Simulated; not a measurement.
**CH$_{8}$N$_{2}$Si$_{2}$: molecular dynamics (part 1 of 2)**

System: CH$_{8}$N$_{2}$Si$_{2}$, SMILES N[SiH2]N1C[SiH2]1.
Method: RKS PBE/6-31G*.

The geometry comes from this level: PBE0-D4/def2-TZVP. Figures and captions count atoms from 1; the log counts them from 0 in places.

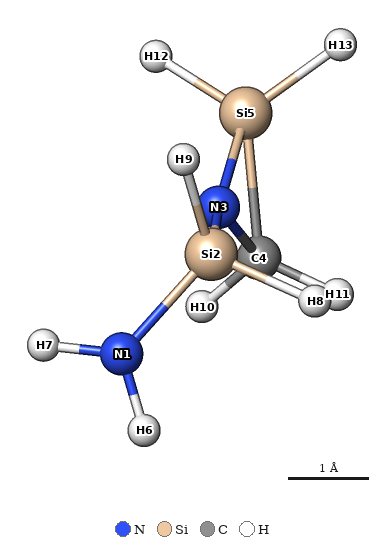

Figure 1. The input geometry (ball-and-stick view, seen at an oblique angle; atoms are numbered from 1 in the order of the input). Bond lengths as drawn: C–H 1.09 Å, C–N 1.49 Å, C–Si 1.83 Å, H–N 1.01 Å, H–Si 1.48 to 1.49 Å and N–Si 1.70 to 1.71 Å.

Input:
```yaml
crystal:
  periodic: [false, false, false]
  atoms:
    - {symbol: N, position_ang: [-2.207722, -1.073640, 0.083273]}
    - {symbol: Si, position_ang: [-0.759418, -0.681013, 0.904400]}
    - {symbol: N, position_ang: [0.310543, 0.369407, 0.081132]}
    - {symbol: C, position_ang: [1.145266, 0.155148, -1.135089]}
    - {symbol: Si, position_ang: [1.555595, 1.521893, 0.012165]}
    - {symbol: H, position_ang: [-2.273623, -1.906448, -0.476513]}
    - {symbol: H, position_ang: [-2.869394, -0.373437, -0.207592]}
    - {symbol: H, position_ang: [-0.115134, -2.001984, 1.149338]}
    - {symbol: H, position_ang: [-1.065289, 0.026740, 2.173842]}
    - {symbol: H, position_ang: [0.641373, 0.340919, -2.082565]}
    - {symbol: H, position_ang: [1.749632, -0.752809, -1.143156]}
    - {symbol: H, position_ang: [1.200234, 2.929277, -0.279990]}
    - {symbol: H, position_ang: [2.708338, 1.411246, 0.935553]}
basis:
  gaussian: {orbitals: "6-31G*"}
hamiltonian: {xc: {name: PBE}}
md: {timestep: 1 fs, n_steps: 30, ensemble: nvt_langevin, temperature: 500, initial_velocities: maxwell_boltzmann, friction: 0.01, seed: 371}
```

Launched with:
```bash
dft run in.yaml --threads 4 --pin off --events-out ev --progress --plain --max-ram 10444MiB
```

What the program printed:
```
Functional definition: PBE
  name "PBE"
  cite "Perdew, Burke & Ernzerhof, Phys. Rev. Lett. 77, 3865 (1996) doi:10.1103/PhysRevLett.77.3865"
  parent pbe
  parameter kappa = 0.804
  parameter beta = 0.06672455060314922
  exchange = pbe_x(kappa = kappa, mu = beta*pi^2/3)
  correlation = pbe_c(beta = beta)
1291 factors; their error is unknown
mean field evaluation 1: about -19871.6470 eV, gradient 8.8e1 eV
mean field evaluation 2: about -19802.6050 eV, gradient 1.8e2 eV
mean field evaluation 4: about -19887.3790 eV, gradient 2.0e1 eV
mean field evaluation 8: about -19888.2423 eV, gradient 2.0e-1 eV
mean field evaluation 16: about -19888.1417 eV, gradient 3.5e-4 eV
mean field -19888.14168897 eV, -730.8757264031 hartree, gradient 5.3e-5 eV, S^2 0.000000; 0 other end points of the search recorded, 0 dependent functions left out
the calculation of the forces begins
reference -19888.14172967 eV, -730.8757278988 hartree; 28, 28 occupied and 71, 71 virtual orbitals, 1291 factors
md step     0: t =     0.00 fs  T =   461.5 K  F+E_penalty+E_count = -19888.14168897 eV  E_kin = 0.775560 eV  (28 SCF iters)
these checks for a lower state are left out or cut short: starts, cluster_reference, orbital_swaps, neighbouring_geometries, increment
1291 factors; their error is unknown
mean field -19888.14263183 eV, -730.8757610526 hartree, gradient 2.5e-5 eV, S^2 0.000000; 0 other end points of the search recorded, 0 dependent functions left out
the calculation of the forces begins
reference -19888.14267266 eV, -730.8757625531 hartree; 28, 28 occupied and 71, 71 virtual orbitals, 1291 factors
md step     1: t =     1.00 fs  T =   458.8 K  F+E_penalty+E_count = -19888.14263183 eV  E_kin = 0.770887 eV  (31 SCF iters)
[... from here on the SCF iterations and repeated set-up lines of each step are left out, up to the last step ...]
md step     2: t =     2.00 fs  T =   470.9 K  F+E_penalty+E_count = -19888.08971525 eV  E_kin = 0.791299 eV  (31 SCF iters)
md step     3: t =     3.00 fs  T =   454.4 K  F+E_penalty+E_count = -19888.00442592 eV  E_kin = 0.763623 eV  (30 SCF iters)
md step     4: t =     4.00 fs  T =   367.7 K  F+E_penalty+E_count = -19887.90968169 eV  E_kin = 0.617837 eV  (31 SCF iters)
md step     5: t =     5.00 fs  T =   275.2 K  F+E_penalty+E_count = -19887.82283059 eV  E_kin = 0.462451 eV  (32 SCF iters)
md step     6: t =     6.00 fs  T =   223.3 K  F+E_penalty+E_count = -19887.74762604 eV  E_kin = 0.375305 eV  (32 SCF iters)
md step     7: t =     7.00 fs  T =   185.7 K  F+E_penalty+E_count = -19887.68430098 eV  E_kin = 0.312087 eV  (31 SCF iters)
md step     8: t =     8.00 fs  T =   164.3 K  F+E_penalty+E_count = -19887.64383177 eV  E_kin = 0.276146 eV  (33 SCF iters)
md step     9: t =     9.00 fs  T =   165.3 K  F+E_penalty+E_count = -19887.64671473 eV  E_kin = 0.277749 eV  (33 SCF iters)
md step    10: t =    10.00 fs  T =   175.3 K  F+E_penalty+E_count = -19887.68598712 eV  E_kin = 0.294543 eV  (33 SCF iters)
md step    11: t =    11.00 fs  T =   217.9 K  F+E_penalty+E_count = -19887.73185076 eV  E_kin = 0.366224 eV  (32 SCF iters)
md step    12: t =    12.00 fs  T =   254.6 K  F+E_penalty+E_count = -19887.76625657 eV  E_kin = 0.427869 eV  (32 SCF iters)
md step    13: t =    13.00 fs  T =   303.3 K  F+E_penalty+E_count = -19887.80026829 eV  E_kin = 0.509613 eV  (32 SCF iters)
md step    14: t =    14.00 fs  T =   300.2 K  F+E_penalty+E_count = -19887.84000224 eV  E_kin = 0.504405 eV  (32 SCF iters)
md step    15: t =    15.00 fs  T =   343.1 K  F+E_penalty+E_count = -19887.89066521 eV  E_kin = 0.576570 eV  (32 SCF iters)
md step    16: t =    16.00 fs  T =   359.6 K  F+E_penalty+E_count = -19887.93310857 eV  E_kin = 0.604267 eV  (32 SCF iters)
md step    17: t =    17.00 fs  T =   348.8 K  F+E_penalty+E_count = -19887.93908837 eV  E_kin = 0.586097 eV  (31 SCF iters)
md step    18: t =    18.00 fs  T =   336.5 K  F+E_penalty+E_count = -19887.90410763 eV  E_kin = 0.565409 eV  (32 SCF iters)
md step    19: t =    19.00 fs  T =   315.1 K  F+E_penalty+E_count = -19887.85382907 eV  E_kin = 0.529487 eV  (32 SCF iters)
md step    20: t =    20.00 fs  T =   266.4 K  F+E_penalty+E_count = -19887.82451315 eV  E_kin = 0.447611 eV  (32 SCF iters)
md step    21: t =    21.00 fs  T =   267.5 K  F+E_penalty+E_count = -19887.81181188 eV  E_kin = 0.449441 eV  (32 SCF iters)
md step    22: t =    22.00 fs  T =   279.2 K  F+E_penalty+E_count = -19887.78931250 eV  E_kin = 0.469219 eV  (32 SCF iters)
md step    23: t =    23.00 fs  T =   261.4 K  F+E_penalty+E_count = -19887.73849257 eV  E_kin = 0.439193 eV  (32 SCF iters)
md step    24: t =    24.00 fs  T =   235.8 K  F+E_penalty+E_count = -19887.67374838 eV  E_kin = 0.396301 eV  (32 SCF iters)
md step    25: t =    25.00 fs  T =   210.8 K  F+E_penalty+E_count = -19887.63136576 eV  E_kin = 0.354252 eV  (31 SCF iters)
md step    26: t =    26.00 fs  T =   220.7 K  F+E_penalty+E_count = -19887.64895390 eV  E_kin = 0.370805 eV  (32 SCF iters)
md step    27: t =    27.00 fs  T =   272.9 K  F+E_penalty+E_count = -19887.71909154 eV  E_kin = 0.458608 eV  (32 SCF iters)
md step    28: t =    28.00 fs  T =   343.2 K  F+E_penalty+E_count = -19887.80001737 eV  E_kin = 0.576658 eV  (32 SCF iters)
md step    29: t =    29.00 fs  T =   392.6 K  F+E_penalty+E_count = -19887.85027574 eV  E_kin = 0.659725 eV  (31 SCF iters)
these checks for a lower state are left out or cut short: starts, cluster_reference, orbital_swaps, neighbouring_geometries, increment
1291 factors; their error is unknown
mean field -19887.85952852 eV, -730.8653571976 hartree, gradient 8.8e-6 eV, S^2 0.000000; 0 other end points of the search recorded, 0 dependent functions left out
the calculation of the forces begins
reference -19887.85956924 eV, -730.8653586942 hartree; 28, 28 occupied and 71, 71 virtual orbitals, 1291 factors
1291 factors; their error is unknown
mean field evaluation 256: about -19886.0666 eV, gradient 2.4e1 eV
mean field -19887.85952852 eV, -730.8653571976 hartree, gradient 3.0e-5 eV, S^2 0.000000; 1 other end points of the search recorded, 0 dependent functions left out
the calculation of the forces begins
reference -19887.85956924 eV, -730.8653586942 hartree; 28, 28 occupied and 71, 71 virtual orbitals, 1291 factors
md step    30: t =    30.00 fs  T =   380.6 K  F+E_penalty+E_count = -19887.85952852 eV  E_kin = 0.639527 eV  (31 SCF iters)
```

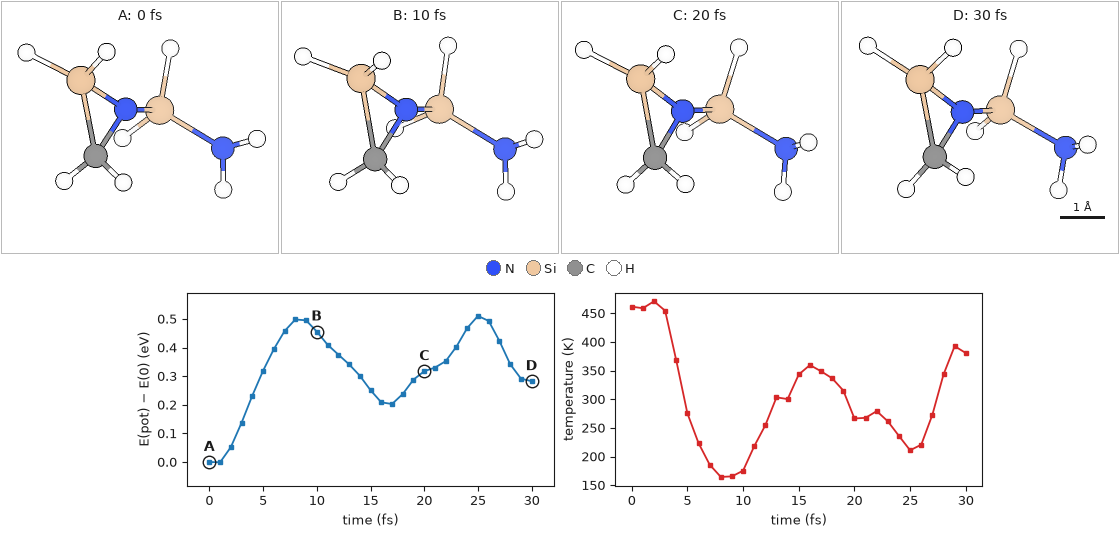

Figure 2. Frames of the molecular dynamics (ball-and-stick, seen at a tilt) above the curves, on which the letters mark them. The trajectory kept here has 31 frames over 30 fs. The temperature starts at 462 K, ranges from 164 to 471 K and averages 302 K over the second half. The potential energy ends 0.282 eV above its first value. After an unweighted best fit of the last frame on the first, the root-mean-square displacement is 0.20 Å, and H8 has moved furthest (0.42 Å).

```
Total energy: -19887.85956924 eV, -730.8653586942 hartree
Atom 0 at    -2.329611    -1.043750     0.182621 Å, force     0.718140    -1.101400     0.330587 eV/Å
Atom 1 at    -0.828146    -0.678449     0.996638 Å, force    -0.181344     0.846995    -0.181290 eV/Å
Atom 2 at     0.311801     0.320193     0.074805 Å, force     0.049609    -0.284052     0.957158 eV/Å
Atom 3 at     1.082164     0.182067    -1.178667 Å, force     0.624157    -0.603884     0.954888 eV/Å
Atom 4 at     1.513319     1.610690    -0.049069 Å, force    -0.497712    -0.601851     0.594751 eV/Å
Atom 5 at    -2.213998    -1.859737    -0.420540 Å, force    -0.287588    -0.134796    -0.177296 eV/Å
Atom 6 at    -2.679415    -0.289121    -0.363442 Å, force    -0.672755     0.980295    -0.751098 eV/Å
Atom 7 at    -0.485999    -2.047571     1.504635 Å, force     0.514096    -0.001670    -0.076589 eV/Å
Atom 8 at    -1.252702     0.201311     2.113853 Å, force     0.290232     0.191166     0.315906 eV/Å
Atom 9 at     0.482864     0.439699    -1.999735 Å, force    -0.894142     0.450405    -1.867594 eV/Å
Atom 10 at     1.642831    -0.754450    -1.374564 Å, force     0.231638     0.294748     0.302129 eV/Å
Atom 11 at     0.953841     2.980914    -0.231697 Å, force     0.027344     0.102424    -0.201446 eV/Å
Atom 12 at     2.641247     1.641112     0.939200 Å, force     0.078323    -0.138381    -0.200106 eV/Å
Dipole moment:     0.233853     0.084071    -0.448155 e Å
```

Trajectory as extended XYZ (Å, eV, eV/Å), 31 frames, from step=0 to step=30:
```
13
Properties=species:S:1:pos:R:3:forces:R:3 step=0 time_fs=0.0 energy=-19888.14169 temperature=461.5
N    -2.2077   -1.0736    0.0833   -0.2095  -0.1729   0.1919
Si   -0.7594   -0.6810    0.9044    0.0316  -0.1235   0.3513
N     0.3105    0.3694    0.0811   -0.2349  -0.0493  -0.0813
C     1.1453    0.1551   -1.1351   -0.0385  -0.2211  -0.1696
Si    1.5556    1.5219    0.0122    0.5331   0.7411   0.2146
H    -2.2736   -1.9064   -0.4765   -0.0345  -0.4604  -0.3236
H    -2.8694   -0.3734   -0.2076   -0.3644   0.4026  -0.1623
H    -0.1151   -2.0020    1.1493    0.0793  -0.2597   0.0400
H    -1.0653    0.0267    2.1738   -0.0370   0.1250   0.2318
H     0.6414    0.3409   -2.0826   -0.1625   0.0692  -0.3635
H     1.7496   -0.7528   -1.1432    0.2380  -0.3305  -0.0336
H     1.2002    2.9293   -0.2800   -0.0490   0.2883  -0.0617
H     2.7083    1.4112    0.9356    0.2482  -0.0088   0.1660
13
Properties=species:S:1:pos:R:3:forces:R:3 step=1 time_fs=1.0 energy=-19888.14263 temperature=458.8
N    -2.2118   -1.0710    0.0840    0.0613  -0.5595   0.2628
Si   -0.7598   -0.6805    0.9103   -0.1467  -0.2497   0.4232
N     0.3018    0.3618    0.0865    0.5014   0.3260  -0.6565
C     1.1488    0.1480   -1.1435   -0.4094   0.1802  -0.4469
Si    1.5551    1.5246    0.0110    0.5044   0.4583   0.1420
H    -2.2814   -1.8988   -0.4897    0.0270  -0.3423  -0.1961
H    -2.8591   -0.3705   -0.2156   -0.5520   0.6723  -0.2281
H    -0.0875   -1.9808    1.1760    0.0028  -0.3407   0.0217
H    -1.0441    0.0406    2.1777   -0.1110   0.1065   0.2274
H     0.6465    0.3475   -2.1169    0.1215  -0.0810   0.3641
H     1.7782   -0.7447   -1.1675    0.1058  -0.3178   0.0625
H     1.2155    2.9361   -0.3251   -0.0376   0.1218   0.0349
H     2.7441    1.4161    0.9206   -0.0675   0.0260  -0.0108
13
Properties=species:S:1:pos:R:3:forces:R:3 step=2 time_fs=2.0 energy=-19888.08971 temperature=470.9
N    -2.2161   -1.0697    0.0850    0.1181  -0.8055   0.1858
Si   -0.7601   -0.6799    0.9160   -0.3141  -0.4300   0.5625
N     0.2935    0.3540    0.0916    1.1711   0.7135  -1.1985
C     1.1514    0.1409   -1.1524   -0.6450   0.5460  -0.5934
Si    1.5540    1.5282    0.0101    0.4834   0.2329   0.0250
H    -2.2887   -1.8932   -0.5057    0.0937  -0.1400  -0.0089
H    -2.8507   -0.3629   -0.2276   -0.5237   0.7141  -0.2047
H    -0.0565   -1.9619    1.2060   -0.1128  -0.3479  -0.0140
H    -1.0273    0.0550    2.1831   -0.1672   0.0672   0.1771
H     0.6551    0.3542   -2.1500    0.2980  -0.2076   0.9349
H     1.8043   -0.7362   -1.1894   -0.0114  -0.3118   0.1462
H     1.2308    2.9458   -0.3718   -0.0215  -0.0898   0.1519
H     2.7785    1.4204    0.9064   -0.3687   0.0588  -0.1640
13
Properties=species:S:1:pos:R:3:forces:R:3 step=3 time_fs=3.0 energy=-19888.00443 temperature=454.4
N    -2.2208   -1.0697    0.0860   -0.0798  -0.7097  -0.0078
Si   -0.7601   -0.6795    0.9216   -0.4589  -0.6570   0.7351
N     0.2852    0.3469    0.0965    1.7805   1.1084  -1.7175
C     1.1533    0.1339   -1.1627   -0.7120   0.8506  -0.4790
Si    1.5528    1.5325    0.0094    0.4078   0.0115  -0.1688
H    -2.2941   -1.8888   -0.5213    0.1391   0.0540   0.1582
H    -2.8463   -0.3477   -0.2418   -0.2105   0.4124  -0.0476
H    -0.0220   -1.9444    1.2405   -0.2665  -0.2932  -0.0727
H    -1.0159    0.0681    2.1884   -0.2115   0.0285   0.1173
H     0.6703    0.3564   -2.1766    0.3116  -0.2681   1.2357
H     1.8282   -0.7274   -1.2072   -0.0993  -0.3238   0.2208
H     1.2490    2.9567   -0.4176   -0.0145  -0.2996   0.2762
H     2.8070    1.4221    0.8897   -0.5860   0.0861  -0.2498
13
Properties=species:S:1:pos:R:3:forces:R:3 step=4 time_fs=4.0 energy=-19887.90968 temperature=367.7
N    -2.2261   -1.0702    0.0870   -0.3490  -0.4682  -0.2497
Si   -0.7604   -0.6789    0.9279   -0.5659  -0.8897   0.8258
N     0.2780    0.3414    0.1011    2.2615   1.4402  -2.1564
C     1.1539    0.1272   -1.1741   -0.5939   1.0560  -0.0476
Si    1.5517    1.5376    0.0091    0.2739  -0.2010  -0.4302
H    -2.3012   -1.8873   -0.5339    0.1726   0.2650   0.3241
H    -2.8470   -0.3293   -0.2532    0.1956  -0.0434   0.1629
H     0.0105   -1.9289    1.2734   -0.4230  -0.2197  -0.1349
H    -1.0077    0.0794    2.1913   -0.2562   0.0158   0.1029
H     0.6903    0.3533   -2.1903    0.1539  -0.2410   1.1879
H     1.8480   -0.7196   -1.2205   -0.1594  -0.3404   0.2847
H     1.2678    2.9666   -0.4591   -0.0228  -0.4697   0.3881
H     2.8262    1.4260    0.8704   -0.6873   0.0961  -0.2577
13
Properties=species:S:1:pos:R:3:forces:R:3 step=5 time_fs=5.0 energy=-19887.82283 temperature=275.2
N    -2.2316   -1.0704    0.0878   -0.4922  -0.1579  -0.3245
Si   -0.7610   -0.6780    0.9348   -0.6476  -1.0516   0.8089
N     0.2732    0.3376    0.1048    2.5648   1.6625  -2.4663
C     1.1534    0.1209   -1.1851   -0.3190   1.1413   0.6534
Si    1.5501    1.5423    0.0095    0.1498  -0.4079  -0.6946
H    -2.3101   -1.8836   -0.5405    0.1945   0.3079   0.3670
H    -2.8473   -0.3133   -0.2619    0.4813  -0.3840   0.3230
H     0.0351   -1.9143    1.3008   -0.5344  -0.1891  -0.1784
H    -1.0007    0.0879    2.1932   -0.2997   0.0288   0.1267
H     0.7119    0.3477   -2.1906   -0.1346  -0.1426   0.8082
H     1.8632   -0.7136   -1.2276   -0.2021  -0.3496   0.3256
H     1.2837    2.9697   -0.4948   -0.0478  -0.5481   0.4680
H     2.8396    1.4329    0.8484   -0.7130   0.0903  -0.2171
13
Properties=species:S:1:pos:R:3:forces:R:3 step=6 time_fs=6.0 energy=-19887.74763 temperature=223.3
N    -2.2374   -1.0704    0.0885   -0.4801   0.1348  -0.2345
Si   -0.7618   -0.6773    0.9417   -0.7206  -1.1211   0.7665
N     0.2707    0.3338    0.1069    2.7378   1.8000  -2.6687
C     1.1529    0.1155   -1.1952    0.0424   1.1090   1.5258
Si    1.5487    1.5461    0.0100    0.0010  -0.6124  -0.9440
H    -2.3169   -1.8767   -0.5437    0.2019   0.2001   0.3009
H    -2.8441   -0.3019   -0.2706    0.6158  -0.5507   0.4144
H     0.0512   -1.9022    1.3251   -0.6087  -0.1808  -0.2088
H    -0.9969    0.0963    2.1963   -0.3259   0.0291   0.1233
H     0.7323    0.3406   -2.1832   -0.4940   0.0107   0.1922
H     1.8751   -0.7096   -1.2311   -0.2350  -0.3462   0.3484
H     1.2976    2.9666   -0.5255   -0.0820  -0.5507   0.5172
H     2.8448    1.4387    0.8263   -0.6525   0.0782  -0.1327
13
Properties=species:S:1:pos:R:3:forces:R:3 step=7 time_fs=7.0 energy=-19887.68430 temperature=185.7
N    -2.2441   -1.0708    0.0892   -0.3139   0.3642  -0.0038
Si   -0.7627   -0.6769    0.9486   -0.7784  -1.0905   0.7094
N     0.2701    0.3308    0.1075    2.7923   1.8486  -2.7688
C     1.1524    0.1119   -1.2043    0.4918   0.9196   2.5053
Si    1.5475    1.5497    0.0101   -0.1938  -0.8075  -1.1764
H    -2.3203   -1.8684   -0.5454    0.1947   0.0016   0.1620
H    -2.8361   -0.2948   -0.2794    0.6097  -0.5545   0.4319
H     0.0605   -1.8927    1.3471   -0.6548  -0.1817  -0.2288
H    -0.9953    0.1067    2.2013   -0.3351  -0.0001   0.0743
H     0.7460    0.3318   -2.1717   -0.8714   0.1951  -0.5771
H     1.8851   -0.7089   -1.2311   -0.3195  -0.2645   0.3458
H     1.3090    2.9589   -0.5523   -0.1167  -0.4956   0.5409
H     2.8404    1.4422    0.8076   -0.5049   0.0654  -0.0147
13
Properties=species:S:1:pos:R:3:forces:R:3 step=8 time_fs=8.0 energy=-19887.64383 temperature=164.3
N    -2.2510   -1.0719    0.0895    0.0541   0.4693   0.4345
Si   -0.7641   -0.6768    0.9556   -0.8228  -0.9469   0.5983
N     0.2712    0.3297    0.1073    2.7186   1.7882  -2.7682
C     1.1515    0.1104   -1.2117    0.8963   0.6800   3.2834
Si    1.5460    1.5534    0.0103   -0.3977  -1.0221  -1.3704
H    -2.3233   -1.8595   -0.5441    0.1747  -0.3022  -0.0682
H    -2.8228   -0.2936   -0.2819    0.4055  -0.3149   0.3190
H     0.0622   -1.8829    1.3674   -0.6491  -0.2284  -0.2294
H    -0.9967    0.1183    2.2054   -0.3365  -0.0358   0.0183
H     0.7499    0.3239   -2.1637   -1.1364   0.3257  -1.1772
H     1.8941   -0.7097   -1.2270   -0.4541  -0.1201   0.3101
H     1.3185    2.9449   -0.5733   -0.1606  -0.3429   0.5203
H     2.8300    1.4444    0.7910   -0.2920   0.0503   0.1295
13
Properties=species:S:1:pos:R:3:forces:R:3 step=9 time_fs=9.0 energy=-19887.64671 temperature=165.3
N    -2.2585   -1.0736    0.0896    0.5437   0.4092   0.9670
Si   -0.7658   -0.6774    0.9624   -0.8662  -0.7211   0.3991
N     0.2741    0.3298    0.1054    2.5251   1.6296  -2.6624
C     1.1504    0.1113   -1.2168    0.9711   0.5807   3.3382
Si    1.5441    1.5567    0.0106   -0.5863  -1.2343  -1.5162
H    -2.3258   -1.8525   -0.5424    0.1467  -0.5840  -0.3051
H    -2.8079   -0.2951   -0.2780    0.0824   0.0777   0.1070
H     0.0574   -1.8736    1.3836   -0.5953  -0.3147  -0.2057
H    -1.0032    0.1297    2.2064   -0.3283  -0.0616  -0.0154
H     0.7410    0.3201   -2.1691   -1.0676   0.2840  -1.0892
H     1.8995   -0.7105   -1.2195   -0.5745   0.0128   0.2385
H     1.3273    2.9264   -0.5881   -0.2158  -0.1061   0.4534
H     2.8157    1.4473    0.7776   -0.0349   0.0277   0.2908
```

The run behind this (13 atoms in its input) took 38 s on 4 threads of Arm Neoverse V1. The host was shared, so the time is rough. The program was a development build.
